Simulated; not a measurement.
# The vacancy V_O in ZrO2 (P2_1/c) at charge 0

Aim: the structure, spin and electronic states of V_O in ZrO2 (P2_1/c) with charge 0. The model is a cell of 384 host atoms with 1 O taken out.

Calculated with an electronic-structure code; plane-wave PAW DFT, PBEsol; relaxation and single points of a defect supercell.

### 1. The structure

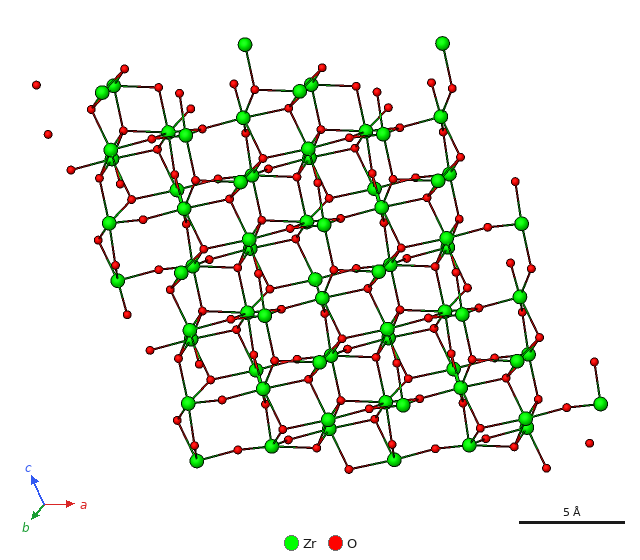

Start, viewed in part; zirconium green, oxygen red. Drawn is a slice 6 Å thick, seen along the normal of the ac plane. Bonds to atoms that aren't drawn are left out.

The cell holds 383 atoms: 128 Zr and 255 O. Its edges and angles: a = 19.033 Å, b = 17.022 Å, c = 19.033 Å, α = 110.9°, β = 113.6°, γ = 108.3°. It derives from ZrO2 (space group P2_1/c). Nearest the centre at fractional (0.501, 0.478, 0.558): Zr250 at 2.05 Å, Zr4 at 2.06 Å, Zr348 at 2.15 Å, O360 at 2.54 Å, O143 at 2.58 Å, O72 at 2.80 Å, O356 at 2.80 Å, O281 at 2.83 Å.

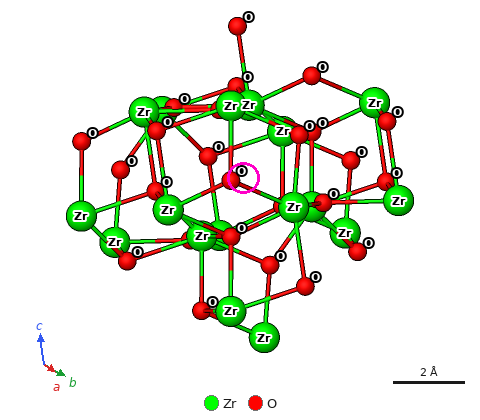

The atoms within 5 Å of the centre. A ring marks the centre wherever it is empty.

The host's dielectric constants go in as inputs: principal values (5.00, 5.46, 5.47) for the electrons alone, principal values (16.87, 21.49, 23.56) with the ions, computed on the host (DFPT, PBEsol).

The cell's shortest repeat is 17.0 Å.

### 2. Relaxation, PBEsol

Each atom starts 0.04 Å or so off its site in a random direction. Forces are taken at the zone centre alone.

The input, q0.relax/input.yaml:

```yaml
crystal:
  lattice:
    - [-6.00460794, 5.21122792, 5.2300441]
    - [4.25120869, -5.21122792, 5.2158191]
    - [6.00460794, 5.21122792, -5.2300441]
  atoms:
    - { symbol: Zr, position: [0.373627, 0.256687, 0.839788] }
    - { symbol: Zr, position: [0.373627, 0.756687, 0.339788] }
    - { symbol: Zr, position: [0.873627, 0.256687, 0.339788] }
    - { symbol: Zr, position: [0.873627, 0.756687, 0.839788] }
    - { symbol: Zr, position: [0.416899, 0.006687, 0.13306] }
    - { symbol: Zr, position: [0.416899, 0.506687, 0.63306] }
    - { symbol: Zr, position: [0.916899, 0.006687, 0.63306] }
    - { symbol: Zr, position: [0.916899, 0.506687, 0.13306] }
    - { symbol: Zr, position: [0.083101, 0.493313, 0.86694] }
    - { symbol: Zr, position: [0.083101, 0.993313, 0.36694] }
    - { symbol: Zr, position: [0.583101, 0.493313, 0.36694] }
    - { symbol: Zr, position: [0.583101, 0.993313, 0.86694] }
    - { symbol: Zr, position: [0.126373, 0.243313, 0.160212] }
    - { symbol: Zr, position: [0.126373, 0.743313, 0.660212] }
    - { symbol: Zr, position: [0.626373, 0.243313, 0.660212] }
    - { symbol: Zr, position: [0.626373, 0.743313, 0.160212] }
    - { symbol: O, position: [0.002436, 0.455663, 0.616751] }
    - { symbol: O, position: [0.002436, 0.955663, 0.116751] }
    - { symbol: O, position: [0.502436, 0.455663, 0.116751] }
    - { symbol: O, position: [0.502436, 0.955663, 0.616751] }
    - { symbol: O, position: [0.338911, 0.205663, 0.203227] }
    - { symbol: O, position: [0.338911, 0.705663, 0.703227] }
    - { symbol: O, position: [0.838911, 0.205663, 0.703227] }
    - { symbol: O, position: [0.838911, 0.705663, 0.203227] }
    - { symbol: O, position: [0.139103, 0.285913, 0.404528] }
    - { symbol: O, position: [0.139103, 0.785913, 0.904528] }
    - { symbol: O, position: [0.639103, 0.285913, 0.904528] }
    - { symbol: O, position: [0.639103, 0.785913, 0.404528] }
    - { symbol: O, position: [0.118615, 0.464087, 0.10319] }
    - { symbol: O, position: [0.118615, 0.964087, 0.60319] }
    - { symbol: O, position: [0.618615, 0.464087, 0.60319] }
    - { symbol: O, position: [0.618615, 0.964087, 0.10319] }
    - { symbol: O, position: [0.381385, 0.035913, 0.89681] }
    - { symbol: O, position: [0.381385, 0.535913, 0.39681] }
    - { symbol: O, position: [0.881385, 0.035913, 0.39681] }
    - { symbol: O, position: [0.881385, 0.535913, 0.89681] }
    - { symbol: O, position: [0.360897, 0.214087, 0.595472] }
    - { symbol: O, position: [0.360897, 0.714087, 0.095472] }
    - { symbol: O, position: [0.860897, 0.214087, 0.095472] }
    - { symbol: O, position: [0.860897, 0.714087, 0.595472] }
    - { symbol: O, position: [0.161089, 0.294337, 0.796773] }
    - { symbol: O, position: [0.161089, 0.794337, 0.296773] }
    - { symbol: O, position: [0.661089, 0.294337, 0.296773] }
    - { symbol: O, position: [0.661089, 0.794337, 0.796773] }
    - { symbol: O, position: [0.497564, 0.044337, 0.383249] }
    - { symbol: O, position: [0.497564, 0.544337, 0.883249] }
    - { symbol: O, position: [0.997564, 0.044337, 0.883249] }
    - { symbol: O, position: [0.997564, 0.544337, 0.383249] }
  supercell: [2, 2, 2]
  defects: [{ vacancy: 257 }]
basis:
  ecutwfc: 420
  xc_grid: 2
hamiltonian:
  xc: pbesol
  pseudopotentials: { kind: paw, paw: { folder: soft_1 }, xc_functional: pbe }
kpoints:
  mp_grid: { grid: [1, 1, 1] }
scf:
  occupations: { method: fixed }
  max_iter: 80
output:
  forces: true
  charged_corrections:
    epsilon: [[5.4, 0.0, 0.17], [0.0, 5.46, 0.0], [0.17, 0.0, 5.07]]
    static_epsilon: [[23.33, 0.0, 1.23], [0.0, 21.49, 0.0], [1.23, 0.0, 17.1]]
    defect_position: [0.501218, 0.477831, 0.558376]
relax:
  f_tol: 0.02
  max_steps: 60
  random_displacement: { amplitude: 0.04, seed: 145 }
checkpoint:
  write: "../q0.relax.run"
  compress: false
  write_wavefunctions: true
  write_every: 100000
```

Command:

```bash
> dft run input.yaml --threads 32 --pin off --max-ram 84787MiB --backend cuda --events-out ev --progress --plain --runs-dir out --max-vram 78GiB
```

Numbers of over 12 decimals in the logs are rounded to 6 here.

Output:

```text
[... repeated set-up lines and file paths are left out, and long positions are rounded to six places ...]
Engine: dft, aarch64-unknown-linux-gnu
Pseudopotentials: kind: paw
Pseudopotential: Zr, paw, valence charge 12, recommended cutoff 420 eV (normal), soft_1/Zr.paw
Pseudopotential: O, paw, valence charge 6, recommended cutoff 420 eV (normal), soft_1/O.paw
Functional definition: PBEsol
  exchange = pbesol_x
  correlation = pbesol_c
[...]
Crystal: 383 atoms, lattice volume = 4465.227 Å³
Basis set: ecut = 420 eV, 87257 PW (Γ), exchange–correlation on 256×240×256 points (8 copies of the dense FFT grid, shifted against one another)
Bands: 1916, of which v1, the nominal top of the filled ones, is band 1533 counted from 1 (1532 counted from 0)
Symmetry: 1 space group operations
k-points: 1
Non-local potential: Zr, projectors of the file, l = 0: 3, l = 1: 2, l = 2: 2, l = 3: 1
Non-local potential: O, projectors of the file, l = 0: 2, l = 1: 2, l = 2: 1
PAW form: soft (Blöchl's): semilocal exchange-correlation on the pseudo side does not see the compensation charge
PAW frozen core: Zr, regenerated for the run's functional, and the local potential with it (the file was generated under x = pbe(κ = 0.804, μ = 0.219515), c = pbe(β = 0.066725))
PAW frozen core: O, regenerated for the run's functional, and the local potential with it (the file was generated under x = pbe(κ = 0.804, μ = 0.219515), c = pbe(β = 0.066725))
PAW one-centre angular grid: Zr, 590 points (default); XC on 64 Gauss nodes
PAW one-centre angular grid: O, 110 points (default); XC on 64 Gauss nodes
Initial density: superposition of atomic densities (chi_scale 0.1, normalization cell, long waves kept (reshape's long-wave potential 0.26 eV rms))
Initial wavefunctions: pseudopotential atomic-orbital guess
[...]
Functional: x = pbesol(κ = 0.804, μ = 0.123457), c = pbesol(β = 0.046)
SCF iter   1: F=—  HF=-672188.944208 eV  |Δ(HF+E_count)|=         —  Δρ=5.23e-2  dr2=1.17e2  Hψ=5809
preconditioner: auto → Resta (q_TF=auto, 2.563 Å⁻¹)  ε∞=4.1  [insulator: Δε(μ)=1.524 eV  Ē_g=16.784 eV  n_scr=1256 (ndim 8)  ℏωp=29.5 eV  f_vac=0.000  ε∞_Penn≈4.1]
SCF iter   2: F=—  HF=-672178.027492 eV  |Δ(HF+E_count)|=    1.09e1  Δρ=3.08e-2  dr2=3.80e1  Hψ=2942
[...]
SCF iter  10: F=-672173.578522 eV  HF=-672173.578526 eV  |Δ(HF+E_count)|=   8.47e-6  Δρ=1.37e-5  dr2=7.46e-6  Hψ=4928
SCF 1 converged in 10 iterations: F = -672173.578522 eV  dr2 = 7.46e-6
  greatest PAW one-centre occupation: 0.996 electrons in one spin orbital (limit 2), on the Zr atom at site 251 (counted from 0), in its partial waves of l = 0
relax step   1: F+E_penalty+E_count = -672173.57852226 eV  Δ(F+E_penalty+E_count) = +0.000e0 eV  max|allowed force component| = 1.577e0 eV/Å  Δτ_max = 0.0000 Å  (10 SCF iters, dr2 threshold 1.00e-5 eV, accepted)
[... the SCF cycles and remarks between the steps are left out from here to the last step ...]
relax step   2: F+E_penalty+E_count = -672176.97868471 eV  Δ(F+E_penalty+E_count) = -3.400e0 eV  max|allowed force component| = 7.955e-1 eV/Å  Δτ_max = 0.0861 Å  (7 SCF iters, dr2 threshold 1.00e-4 eV, accepted)
relax step   3: F+E_penalty+E_count = -672178.38833582 eV  Δ(F+E_penalty+E_count) = -1.410e0 eV  max|allowed force component| = 9.181e-2 eV/Å  Δτ_max = 0.0747 Å  (6 SCF iters, dr2 threshold 3.95e-5 eV, accepted)
relax step   4: F+E_penalty+E_count = -672178.40345588 eV  Δ(F+E_penalty+E_count) = -1.512e-2 eV  max|allowed force component| = 1.313e-1 eV/Å  Δτ_max = 0.1010 Å  (7 SCF iters, dr2 threshold 5.27e-7 eV, accepted)
relax step   5: F+E_penalty+E_count = -672178.41073905 eV  Δ(F+E_penalty+E_count) = -7.283e-3 eV  max|allowed force component| = 8.316e-2 eV/Å  Δτ_max = 0.0654 Å  (6 SCF iters, dr2 threshold 1.08e-6 eV, accepted)
relax step   6: F+E_penalty+E_count = -672178.41335021 eV  Δ(F+E_penalty+E_count) = -2.611e-3 eV  max|allowed force component| = 2.109e-2 eV/Å  Δτ_max = 0.0190 Å  (5 SCF iters, dr2 threshold 2.77e-6 eV, accepted)
relax step   7: F+E_penalty+E_count = -672178.41352459 eV  Δ(F+E_penalty+E_count) = -1.744e-4 eV  max|allowed force component| = 2.531e-2 eV/Å  Δτ_max = 0.0086 Å  (7 SCF iters, accepted)
relax step   8: F+E_penalty+E_count = -672178.41367489 eV  Δ(F+E_penalty+E_count) = -1.503e-4 eV  max|allowed force component| = 3.005e-2 eV/Å  Δτ_max = 0.0082 Å  (6 SCF iters, accepted)
relax step   9: F+E_penalty+E_count = -672178.41394749 eV  Δ(F+E_penalty+E_count) = -2.726e-4 eV  max|allowed force component| = 2.721e-3 eV/Å  Δτ_max = 0.0031 Å  (4 SCF iters, dr2 threshold 9.03e-7 eV, accepted)
[...]
iter 1 solved again at ethr=1.76e-11 eV; its pass at ethr=3.10e-3 eV (dr2=5.38e-7 eV) is discarded
SCF iter   1: F=—  HF=-672178.413866 eV  |Δ(HF+E_count)|=         —  Δρ=3.64e-6  dr2=5.39e-7  Hψ=6171
SCF iter   2: F=—  HF=-672178.413948 eV  |Δ(HF+E_count)|=   8.16e-5  Δρ=2.07e-6  dr2=1.72e-7  Hψ=2568
SCF iter   3: F=-672178.413948 eV  HF=-672178.413948 eV  |Δ(HF+E_count)|=   2.05e-8  Δρ=1.16e-6  dr2=5.85e-8  Hψ=4862
SCF 10 converged in 3 iterations: F = -672178.413948 eV  dr2 = 5.85e-8
relax step  10: F+E_penalty+E_count = -672178.41394765 eV  Δ(F+E_penalty+E_count) = -1.558e-7 eV  max|allowed force component| = 2.694e-3 eV/Å  Δτ_max = 0.0000 Å  (3 SCF iters, accepted)
[...]
NSCF: frozen V_eff on 1 k-points
the band table was solved once a step of the walk had ended and its energy, with any forces and stress, was formed, with the checks that follow a solve (8134 applications of the Hamiltonian). They found nothing against the state; [...]
SCF converged after 3 iterations
Free energy (F): -672178.413948 eV
Harris-Foulkes:  -672178.413948 eV  (|F-HF|=1.86e-8)
Internal energy: -672178.413948 eV  (E = F + TS)
E sigma→0 (E₀):  -672178.413948 eV
Fermi energy:    13.278182 eV
--- Per-component energies (eV) ---
  E_band       = -11745.238000
  E_kinetic    = 83631.542231
  E_local      = -158229.954017  (includes V_loc(G=0)·N_el)
  E_nonlocal   = 22827.937142
  E_hartree    = 54975.801206
  E_xc         = -37926.041442
  E_vxc        = -46780.154574  (∫ρ·V_xc dr)
  E_paw        = -412397.279403  (= ΣΔE_a)
  E_vpaw       = -23146.405799  (= ΣTr[D̂ρ^β])
  E_aug_tail   = 0.195194  (compensation charges beyond the density's cutoff)
  E_ewald      = -225090.825563
  E_core_change = 30.210705  (= ΣΔE_core)
  E_smearing   = -0.000000  (= −TS)
  E_closure    = 0.000000  (closes the sum)
  Σ components = -672178.413948   (vs F -672178.413948, Δ=0.00e0)
--- Forces (eV/Å), atoms counted from 1 ---
  atom   1  Zr    -0.00006624     0.00089100    -0.00089869
  atom   2  Zr    -0.00063506    -0.00194187     0.00113817
  [... 1 atom left out ...]
  atom   4  Zr    -0.00148214    -0.00146817     0.00025607
  [... 2 atoms left out ...]
  [... 377 more lines of this table ...]
  max |Σ_I F_I| component: 7.04e-5 eV/Å
--- Band table (eV) ---
  k-point 0: bands = ["-36.9008", "-36.8898", "-36.8884", "-36.8871", "-36.8862", "-36.8845", "-36.8840", "-36.8838", "-36.8821", [... rest cut ...]
--- Relaxed structure (10 steps of the walk, 10 accepted, 0 SCFs on fresh bases) ---
  F+E_penalty+E_count = -672178.41394765 eV   max|allowed force component| = 2.694e-3 eV/Å
  atoms:
    - { symbol: Zr, position: [0.186772, 0.128480, 0.419947] }
    - { symbol: Zr, position: [0.186804, 0.378305, 0.169870] }
    [... 1 atom left out ...]
    - { symbol: Zr, position: [0.436881, 0.377919, 0.419781] }
    [... 2 atoms left out ...]
  [... 377 more lines of this table ...]
```

Run time: 36 s. Hardware: 1 × NVIDIA GB200 with 32 threads of Arm Neoverse V2, shared host; peak memory 5.8 GiB.

Step by step:

```
step  energy less that of the first step (eV)  largest force component (eV/Å)
   1                                   0.0000                          1.5768
   2                                  -3.4002                          0.7955
   3                                  -4.8098                          0.0918
   4                                  -4.8249                          0.1313
   5                                  -4.8322                          0.0832
   6                                  -4.8348                          0.0211
   7                                  -4.8350                          0.0253
   8                                  -4.8352                          0.0300
   9                                  -4.8354                          0.0027
  10                                  -4.8354                          0.0027
```

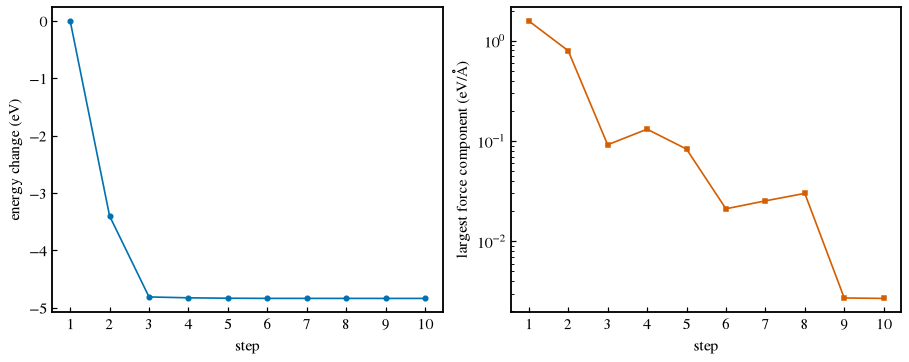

Energy and largest force along the relaxation.

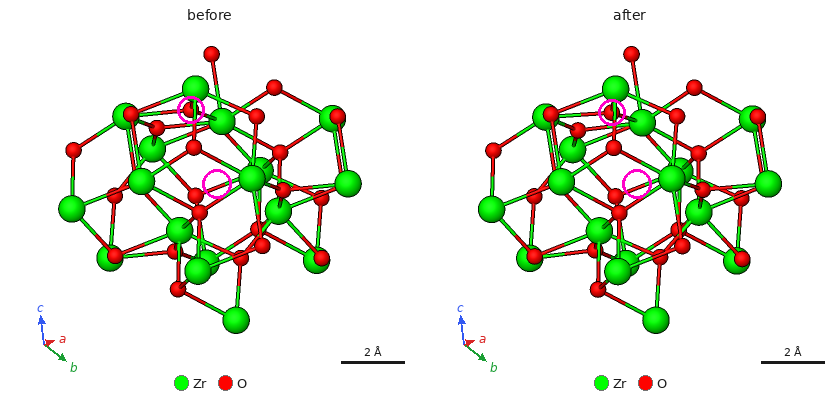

Before and after: the atoms that start within 5 Å of the centre. O281, which moves most, is ringed if it is among them. A ring with no atom in it marks the empty centre.

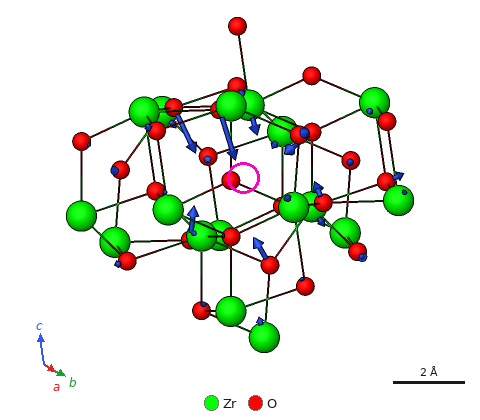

Displacements in the relaxation from the typed sites near the centre, exaggerated; the longest in the cell stands for 0.09 Å. A ring marks the centre wherever it is empty.

The atoms that moved most (Å, from the sites as typed, ahead of the random displacement):

```
 atom      dx      dy      dz  length
 O281  -0.032  -0.060   0.058   0.090
  O72  -0.034  -0.042   0.066   0.085
 O360  -0.081   0.006  -0.013   0.082
  O44   0.025   0.047  -0.014   0.055
 O143   0.005   0.035  -0.037   0.051
Zr250  -0.019  -0.021   0.025   0.038
  O67  -0.013   0.021   0.028   0.037
 O356   0.020   0.011  -0.026   0.034
```

The largest force component ends at 0.0027 eV/Å, within the tolerance of 0.02 eV/Å. The energy fell by 4.84 eV, counted from the randomly displaced start.

Neighbours of the ideal centre at the end:

```
 atom  distance (Å)
Zr250         2.013
  Zr4         2.063
Zr348         2.171
 O360         2.463
 O143         2.530
  O72         2.716
 O281         2.761
 O356         2.774
  O44         2.787
```

(Continued in part 2 of 2.)

[Logs are printed without paths, hosts, clocks, repeated set-up lines and the standing remarks that a program may print on its own settings, such as how far it seeks lower states.]

[Hosts, paths, dates, database ids (printed as entryN), source tags and the programs' standing remarks are cut or masked in the printed files.]

[A defect's name tells the site on which it was built; relaxed atoms can leave that site.]

[For some hosts the program warned that the k-mesh of the response run may be too coarse for force constants and the static dielectric constant; such warnings are not shown here.]
